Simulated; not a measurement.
## Run report: TaNb$_{3}$F$_{2}$, single-point calculation

TaNb$_{3}$F$_{2}$ (6 atoms in the cell), computed with DFT PBE, scalar-relativistic, plane waves, PAW, spin-polarised.

The structure was made by a generator, so it may or may not be a known phase. Figures and captions count atoms from 1; the log counts them from 0 in places.

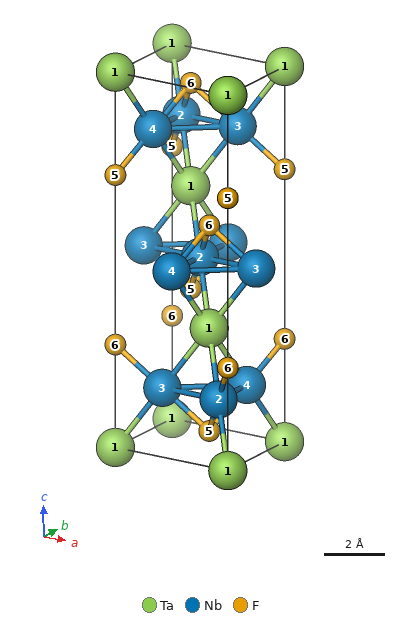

Figure 1. The structure as given in the input (ball-and-stick view of the cell 3 times as large as that of the calculation, set on its symmetry axes, seen slightly off an axis; atoms are numbered from 1 in the order of the input).

Input
```yaml
crystal:
  lattice:
    - [2.9068300872, 1.6782591333, 4.291591465]
    - [-2.9068300872, 1.6782591333, 4.291591465]
    - [0.0, -3.3565182667, 4.291591465]
  atoms:
    - { symbol: Ta, position: [0.0, 0.0, 0.0], spin: 1.0 }
    - { symbol: Nb, position: [0.0, 0.5, 0.0] }
    - { symbol: Nb, position: [0.5, 0.0, 0.0] }
    - { symbol: Nb, position: [0.0, 0.0, 0.5] }
    - { symbol: F, position: [0.7259651521, 0.7259651521, 0.7259651521] }
    - { symbol: F, position: [0.2740348479, 0.2740348479, 0.2740348479] }
basis:
  ecutwfc: 420
kpoints:
  mp_grid: { grid: [6, 6, 6] }
hamiltonian:
  xc: pbe
scf:
  occupations: { method: gaussian, width: 0.1 }
  lower_state_search: "off"
output:
  forces: true
  stress: true
  eigenvalues: true
  populations: true
magnetization:
  spin_polarized: true
```

Machine: 1 thread of Intel Xeon @ 2.70GHz, 189 GiB of memory available, shared host.

Run as:
```bash
dft run input.yaml --threads 1 --pin off --max-ram 2560MiB --backend cpu --events-out ev --progress --plain --runs-dir out
```

What the program printed
```
Engine: dft, x86_64-unknown-linux-gnu
Pseudopotentials: kind: paw
Pseudopotential: Ta, paw, valence charge 13, recommended cutoff 420 eV (normal), Ta.paw
Pseudopotential: Nb, paw, valence charge 13, recommended cutoff 420 eV (normal), Nb.paw
Pseudopotential: F, paw, valence charge 7, recommended cutoff 420 eV (normal), F.paw
Functional definition: PBE
  parameter kappa = 0.804
  parameter beta = 0.06672455060314922
  exchange = pbe_x(kappa = kappa, mu = beta*pi^2/3)
  correlation = pbe_c(beta = beta)
Crystal: 6 atoms, lattice volume = 125.617 Å³
Basis set: ecut = 420 eV, 2487 PW (Γ), exchange–correlation on 80×80×80 points (8 copies of the dense FFT grid, shifted against one another)
Bands: 41, of which v1, the nominal top of the filled ones, is band 33 counted from 1 (32 counted from 0)
Symmetry: 12 space group operations
Space group: R-3m (ITA 166), of the structure as read, at distance tolerance 5.0e-5 Å
Magnetic group: BNS 166.97 (UNI 1327), of the structure as read, at distance tolerance 5.0e-5 Å
k-points: 32 of 216
Non-local potential: Ta, projectors of the file, l = 0: 3, l = 1: 2, l = 2: 2, l = 3: 1
Non-local potential: Nb, projectors of the file, l = 0: 3, l = 1: 2, l = 2: 2, l = 3: 1
Non-local potential: F, projectors of the file, l = 0: 2, l = 1: 2, l = 2: 1
PAW form: soft (Blöchl's): semilocal exchange-correlation on the pseudo side does not see the compensation charge
PAW one-centre angular grid: Ta, 590 points (default); XC on 64 Gauss nodes
PAW one-centre angular grid: Nb, 590 points (default); XC on 64 Gauss nodes
PAW one-centre angular grid: F, 110 points (default); XC on 64 Gauss nodes
Initial density: superposition of atomic densities (chi_scale 0.1, normalization cell, long waves kept (reshape's long-wave potential 0.08 eV rms))
Starting moments: Σ|m| = 1 μB on 1 of 6 sites
Initial wavefunctions: pseudopotential atomic-orbital guess
Functional: x = pbe(κ = 0.804, μ = 0.2195149727645171), c = pbe(β = 0.06672455060314922)
SCF iter   1: F=—  HF=-25243.686146 eV  |F-HF|=—  |Δ(HF+E_count)|=         —  Δρ=2.39e-1 (↑2.30e-1 ↓2.39e-1)  dr2=4.13e2  dr2_m=2.24e-1  M=0.375 μB ∫|m|=0.386 μB  β_m=0.30  ethr=3.10e-3  ⟨swp⟩=6.6  Hψ=11089  notcnv=0
preconditioner: auto → Kerker (q_TF=auto, 2.451 Å⁻¹)  [metal: Δε(μ)=0.014 eV  Ē_g=5.650 eV  σ=0.100 eV  W_gap=0.08  n_scr=26 (ndim 8)  ℏωp=19.3 eV  f_vac=0.038  D(μ)=7.84/eV (n_scr^D=76)]
spin=Collinear: Kerker preconditioning applied to the charge; magnetization (m = ρ↑ − ρ↓) channel mixes plain (no charge-response kernel on spin).
SCF iter   2: F=—  HF=-25204.237505 eV  |F-HF|=—  |Δ(HF+E_count)|=    3.94e1  Δρ=5.65e-2 (↑5.30e-2 ↓5.65e-2)  dr2=1.82e1  dr2_m=1.14e-1  M=0.280 μB ∫|m|=0.358 μB  β_m=0.30  ethr=3.10e-3  ⟨swp⟩=4.5  Hψ=7656  notcnv=0  defer=116
SCF iter   3: F=—  HF=-25202.074227 eV  |F-HF|=—  |Δ(HF+E_count)|=    2.16e0  Δρ=3.03e-2 (↑2.99e-2 ↓3.03e-2)  dr2=6.80e0  dr2_m=6.85e-2  M=0.223 μB ∫|m|=0.286 μB  β_m=0.30  ethr=3.10e-3  ⟨swp⟩=2.3  Hψ=4677  notcnv=0  defer=93
SCF iter   4: F=—  HF=-25200.780650 eV  |F-HF|=—  |Δ(HF+E_count)|=    1.29e0  Δρ=1.58e-2 (↑1.58e-2 ↓1.47e-2)  dr2=2.84e0  dr2_m=3.83e-2  M=0.187 μB ∫|m|=0.241 μB  β_m=0.30  ethr=3.10e-3  ⟨swp⟩=2.2  Hψ=4539  notcnv=0  defer=96
SCF iter   5: F=—  HF=-25199.986822 eV  |F-HF|=—  |Δ(HF+E_count)|=   7.94e-1  Δρ=9.68e-3 (↑9.68e-3 ↓9.38e-3)  dr2=4.27e-1  dr2_m=2.13e-2  M=0.167 μB ∫|m|=0.197 μB  β_m=0.30  ethr=3.10e-3  ⟨swp⟩=3.0  Hψ=4201  notcnv=0  defer=107
SCF iter   6: F=—  HF=-25199.937137 eV  |F-HF|=—  |Δ(HF+E_count)|=   4.97e-2  Δρ=6.33e-3 (↑5.52e-3 ↓6.33e-3)  dr2=1.31e-1  dr2_m=1.19e-2  M=0.144 μB ∫|m|=0.172 μB  β_m=0.30  ethr=6.48e-4  ⟨swp⟩=2.2  Hψ=4473  notcnv=0  defer=106
SCF iter   7: F=—  HF=-25199.931789 eV  |F-HF|=—  |Δ(HF+E_count)|=   5.35e-3  Δρ=3.80e-3 (↑3.63e-3 ↓3.80e-3)  dr2=2.89e-2  dr2_m=7.13e-3  M=0.119 μB ∫|m|=0.145 μB  β_m=0.30  ethr=1.99e-4  ⟨swp⟩=2.0  Hψ=3506  notcnv=0  defer=106
Mixer restart at iter 7: flushing history
spin-set hold released at iteration 7 (site moments contracting): the magnetisation degrees of freedom join the quasi-Newton model from the next iteration; the mixer history was flushed
SCF iter   8: F=—  HF=-25199.931643 eV  |F-HF|=—  |Δ(HF+E_count)|=   1.47e-4  Δρ=2.60e-3 (↑2.58e-3 ↓2.60e-3)  dr2=1.19e-2  dr2_m=4.22e-3  M=0.102 μB ∫|m|=0.126 μB  β_m=0.58  ethr=4.38e-5  ⟨swp⟩=2.0  Hψ=2730  notcnv=0  defer=106
SCF iter   9: F=—  HF=-25199.936721 eV  |F-HF|=—  |Δ(HF+E_count)|=   5.08e-3  Δρ=9.85e-4 (↑8.22e-4 ↓9.85e-4)  dr2=2.14e-3  dr2_m=5.14e-4  M=0.057 μB ∫|m|=0.073 μB  β_m=0.66  ethr=1.81e-5  ⟨swp⟩=2.1  Hψ=3475  notcnv=0  defer=108
SCF iter  10: F=—  HF=-25199.938662 eV  |F-HF|=—  |Δ(HF+E_count)|=   1.94e-3  Δρ=3.16e-4 (↑3.16e-4 ↓2.54e-4)  dr2=4.42e-4  dr2_m=4.93e-5  M=0.026 μB ∫|m|=0.035 μB  β_m=0.83  ethr=3.24e-6  ⟨swp⟩=2.0  Hψ=3589  notcnv=0  defer=108
SCF iter  11: F=—  HF=-25199.939059 eV  |F-HF|=—  |Δ(HF+E_count)|=   3.97e-4  Δρ=2.19e-4 (↑1.39e-4 ↓2.19e-4)  dr2=2.74e-4  dr2_m=1.02e-5  M=0.012 μB ∫|m|=0.017 μB  β_m=0.81  ethr=6.69e-7  ⟨swp⟩=2.0  Hψ=3481  notcnv=0  defer=108
SCF iter  12: F=—  HF=-25199.939115 eV  |F-HF|=—  |Δ(HF+E_count)|=   5.65e-5  Δρ=6.13e-5 (↑6.13e-5 ↓5.84e-5)  dr2=2.78e-5  dr2_m=1.31e-6  M=0.004 μB ∫|m|=0.006 μB  β_m=0.91  ethr=4.15e-7  ⟨swp⟩=2.0  Hψ=3447  notcnv=0  defer=108
SCF iter  13: F=—  HF=-25199.939064 eV  |F-HF|=—  |Δ(HF+E_count)|=   5.12e-5  Δρ=1.48e-5 (↑1.48e-5 ↓1.41e-5)  dr2=1.84e-6  dr2_m=2.26e-8  M=-0.000 μB ∫|m|=0.001 μB  β_m=0.95  ethr=4.22e-8  ⟨swp⟩=2.0  Hψ=3494  notcnv=0  defer=108
iter 14 did not close the SCF: its close was put off for a magnetic moment that had not settled (scf_convergence_deferred on its scf_iter line)
SCF iter  14: F=-25199.939064 eV  HF=-25199.939064 eV  |F-HF|=3.48e-8  |Δ(HF+E_count)|=   4.73e-8  Δρ=5.40e-6 (↑5.40e-6 ↓5.19e-6)  dr2=9.87e-8  dr2_m=1.55e-8  M=-0.000 μB ∫|m|=0.001 μB  β_m=0.98  ethr=1.52e-10  ⟨swp⟩=11.3  Hψ=13293  notcnv=0
iter 15 did not close the SCF: its close was put off for a magnetic moment that had not settled (scf_convergence_deferred on its scf_iter line)
SCF iter  15: F=-25199.939064 eV  HF=-25199.939064 eV  |F-HF|=5.67e-9  |Δ(HF+E_count)|=   7.15e-8  Δρ=1.98e-6 (↑1.84e-6 ↓1.98e-6)  dr2=1.89e-8  dr2_m=2.23e-9  M=-0.000 μB ∫|m|=0.000 μB  β_m=0.99  ethr=1.49e-10  ⟨swp⟩=2.0  Hψ=8572  notcnv=0
iter 16 did not close the SCF: its close was put off for a magnetic moment that had not settled (scf_convergence_deferred on its scf_iter line)
SCF iter  16: F=-25199.939064 eV  HF=-25199.939064 eV  |F-HF|=3.13e-10  |Δ(HF+E_count)|=   1.18e-8  Δρ=6.40e-7 (↑4.78e-7 ↓6.40e-7)  dr2=2.79e-9  dr2_m=9.80e-11  M=-0.000 μB ∫|m|=0.000 μB  β_m=0.99  ethr=2.87e-11  ⟨swp⟩=1.9  Hψ=6677  notcnv=0
SCF iter  17: F=-25199.939064 eV  HF=-25199.939064 eV  |F-HF|=4.73e-11  |Δ(HF+E_count)|=   1.23e-9  Δρ=2.52e-7 (↑2.40e-7 ↓2.52e-7)  dr2=3.77e-10  dr2_m=2.63e-12  M=0.000 μB ∫|m|=0.000 μB  ethr=4.22e-12  ⟨swp⟩=1.0  Hψ=6364  notcnv=0
WARN: the starting moments were not kept: the SCF closed with an absolute magnetisation of 6.7e-6 μB, where they sum to 1 μB in size (1 site). That is at most 0.1 of that sum. Measured as dr2_m measures the in/out step, that magnetisation stands 2.9e-12 eV from none, at or under the dr2_threshold of 1.0e-7 eV: it is no larger than a step whose dr2_m would equal this threshold. The system may hold no moment; this SCF shows only that its start led to no more than that. To try another start: raise the starting moments (crystal.atoms[].spin, magnetization.per_species, magnetization.initial_magnetization, or on a non-collinear deck that types none of these the spinor_matrix: blocks that start its atoms; where the total moment is fixed, keep their sum and leave initial_magnetization as it is; typed ones take the place of any that the run laid by itself, positive ones on a crystal's lanthanoids without a Hubbard term where scf.initial_density.shell_occupations: [] is typed) or, if the notice of its spin-set hold's release reads "site moments contracting" or "site moments show no strong build", lengthen the hold (scf.mixing.spin_hold: { on: { confirm: 4 } }). Each may lead to a state that holds a moment. A second SCF, from the converged charge density, with the starting moments and any scf.initial_density.shell_occupations laid on it anew, would have followed, and was not run: the deck does not ask for one (magnetization.retry_lost_moments is false, the default). To let it run, set magnetization.retry_lost_moments: true and run the deck again, where that key's refused combinations let it; where memory then withholds it, that run's warning says so.
SCF 1 converged in 17 iterations: F = -25199.939064 eV  dr2 = 3.77e-10
  greatest PAW one-centre occupation: 1.000 electrons in one spin orbital (limit 2), on the Ta atom at site 0 (counted from 0), in its partial waves of l = 0
```

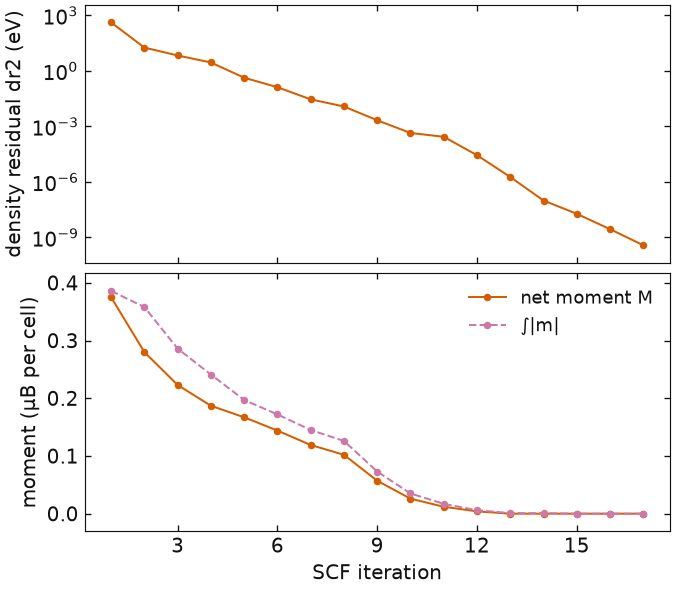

Figure 2. Convergence of the self-consistent field: density residual dr2 and magnetic moment against the SCF iteration. The residual falls at every step. The net moment goes from 0.4 to 0.0 μB per cell, and ∫|m| falls to zero.

```
SCF converged after 17 iterations
Magnetization: 0.0000 μB (33.0000 up, 33.0000 down)
Absolute magnetization: 0.0000 μB (∫|ρ↑−ρ↓|, with the PAW one-centre terms)
Spin contamination: 0.0000 ħ² per cell (⟨S²⟩ above its minimum at these occupations)
Per-site moments (μB) at R_I (Å): [(2.573267214232779e-6, 1.123711861503037), (-3.387929704264912e-7, 0.8968835891373771), (-3.387929704011716e-7, 0.8968835891373771), (-3.3879297027088813e-7, 0.8968835891373771), (8.58698831160095e-9, 0.8968835891373772), (8.586988250276645e-9, 0.8968835891373771)]
Free energy (F): -25199.939064 eV
Harris-Foulkes:  -25199.939064 eV  (|F-HF|=4.73e-11)
Internal energy: -25199.904580 eV  (E = F + TS)
E sigma→0 (E₀):  -25199.921822 eV
Entropy (-TS):   -0.034484 eV (-5.747 meV/atom)
Fermi energy:    10.332376 eV
--- Per-component energies (eV) ---
  E_band       = -764.339911
  E_kinetic    = 1958.048169
  E_local      = -5941.431012  (includes V_loc(G=0)·N_el)
  E_nonlocal   = 528.087291
  E_hartree    = 2148.558428
  E_xc         = -897.484260
  E_vxc        = -1037.979180  (∫ρ·V_xc dr)
  E_paw        = -18018.633366  (= ΣΔE_a)
  E_vpaw       = -568.186482  (= ΣTr[D̂ρ^β])
  E_aug_tail   = 0.004235  (compensation charges beyond the density's cutoff)
  E_ewald      = -4977.054065
  E_smearing   = -0.034484  (= −TS)
  E_closure    = -0.000000  (closes the sum)
  Σ components = -25199.939064   (vs F -25199.939064, Δ=0.00e0)
--- Forces (eV/Å), atoms counted from 1 ---
  atom   1  Ta     0.00000000     0.00000000    -0.00000000
  atom   2  Nb     0.00000000    -0.00000000     0.00000000
  atom   3  Nb     0.00000000     0.00000000    -0.00000000
  atom   4  Nb    -0.00000000    -0.00000000     0.00000000
  atom   5  F      0.00000000     0.00000000    -0.00162381
  atom   6  F      0.00000000    -0.00000000     0.00162381
  max |Σ_I F_I| component: 2.78e-17 eV/Å
--- Stress (GPa, compression-positive) ---
        0.021348      -0.000000       0.000000
       -0.000000       0.021348       0.000000
        0.000000       0.000000      -0.022285
  P = ⅓ Tr σ = 0.0068 GPa (0.068 kbar)
--- Band table (eV; the first three rows and the last of 64) ---
  k-point 0 ↑: bands = ["-57.0726", "-44.6974", "-44.5594", "-44.5594", "-23.8631", "-23.7494", "-23.7494", "-21.8033", "-20.9767", "-20.9767", "-20.6596", "-20.6596", "-20.5710", "-20.3813", "-20.2543", "-20.2543", "-15.4940", "-14.7073", "2.1777", "2.3300", "2.3300", "3.4936", "3.4936", "3.5768", "5.0294", "7.4462", "7.4462", "7.6012", "8.6418", "8.6418", "8.8605", "9.8631", "9.8631", "12.3916", "12.5598", "12.6634", "12.6634", "13.3360", "13.3360", "13.7899", "13.7899"]
  k-point 1 ↑: bands = ["-57.0726", "-44.6894", "-44.5678", "-44.5594", "-23.8449", "-23.7490", "-23.7381", "-21.7482", "-20.9920", "-20.9465", "-20.6900", "-20.6587", "-20.5761", "-20.4070", "-20.3220", "-20.2636", "-15.4381", "-14.7479", "2.2606", "2.3892", "2.3911", "3.4012", "3.4330", "3.5073", "5.2512", "7.5477", "7.6261", "7.7927", "8.6952", "8.7619", "9.0414", "9.8080", "10.0226", "11.9779", "12.1810", "12.4502", "12.4966", "12.7506", "12.8381", "13.5056", "13.9956"]
  k-point 2 ↑: bands = ["-57.0725", "-44.6687", "-44.5896", "-44.5594", "-23.8186", "-23.7480", "-23.7036", "-21.6057", "-21.0559", "-20.8720", "-20.7459", "-20.6547", "-20.5946", "-20.4816", "-20.4541", "-20.2755", "-15.3004", "-14.8558", "2.4300", "2.5407", "2.5594", "3.1951", "3.2847", "3.3539", "5.7142", "7.8634", "8.0114", "8.2295", "8.9518", "8.9754", "9.6533", "9.8087", "10.4843", "10.9119", "11.0635", "11.2587", "12.0090", "12.5318", "12.6086", "12.9200", "13.7443"]
  k-point 31 ↓: bands = ["-57.0723", "-44.7003", "-44.5596", "-44.5596", "-23.6859", "-23.6859", "-23.6355", "-21.8503", "-20.9800", "-20.9800", "-20.8447", "-20.7129", "-20.7129", "-20.3807", "-20.2966", "-20.2966", "-15.4721", "-14.7230", "2.2789", "2.5021", "2.5021", "3.3188", "3.3188", "3.4590", "7.4266", "8.5014", "8.5037", "8.5037", "8.9759", "9.6174", "9.6174", "10.4838", "10.5554", "10.6684", "10.6684", "11.2823", "11.2823", "11.6750", "11.6750", "12.3350", "12.6003"]
--- Löwdin populations: 6 sites ---
  site symbol       q [e]    m [muB]
     0     Ta     12.7104     0.0000
     1     Nb     12.7976    -0.0000
     2     Nb     12.7976    -0.0000
     3     Nb     12.7976    -0.0000
     4      F      7.3517     0.0000
     5      F      7.3517     0.0000
  spilling = 0.002929 (of n_electrons = 66.000000)
```

File populations.tsv
```
# site	symbol	l	j	q_up	q_dn
# orbitals = lowdin
# n_electrons = 66.000000
# spilling = 0.002929
0	Ta	0_5S	-	0.970478	0.970478
0	Ta	0_6S	-	0.472858	0.472858
0	Ta	1_5P	-	2.982765	2.982765
0	Ta	2_5D	-	1.929114	1.929110
1	Nb	0_4S	-	0.965749	0.965749
1	Nb	0_5S	-	0.360517	0.360517
1	Nb	1_4P	-	2.985202	2.985202
1	Nb	2_4D	-	2.087330	2.087331
2	Nb	0_4S	-	0.965749	0.965749
2	Nb	0_5S	-	0.360517	0.360517
2	Nb	1_4P	-	2.985202	2.985202
2	Nb	2_4D	-	2.087330	2.087331
3	Nb	0_4S	-	0.965749	0.965749
3	Nb	0_5S	-	0.360517	0.360517
3	Nb	1_4P	-	2.985202	2.985202
3	Nb	2_4D	-	2.087330	2.087331
4	F	0_2S	-	0.935569	0.935569
4	F	1_2P	-	2.740292	2.740292
5	F	0_2S	-	0.935569	0.935569
5	F	1_2P	-	2.740292	2.740292
```

Summary

- outcome: converged
- space group (tolerance 0.01 Å): R-3m (166)
- electrons treated: 66
- free energy: −25199.9391 eV
- Fermi energy: 10.332 eV
- gap on the k-point mesh: none (metallic)
- net moment of the cell: 0.00 μB
- integrated absolute moment: 0.00 μB
- pressure: 0.01 GPa
- largest force (length of the vector): 0.002 eV/Å
- wall time: 44 s
- peak memory: 0.58 GiB

Notes

The program warns: some starting moments were not kept. Spin–orbit coupling is left out, which matters for Ta.
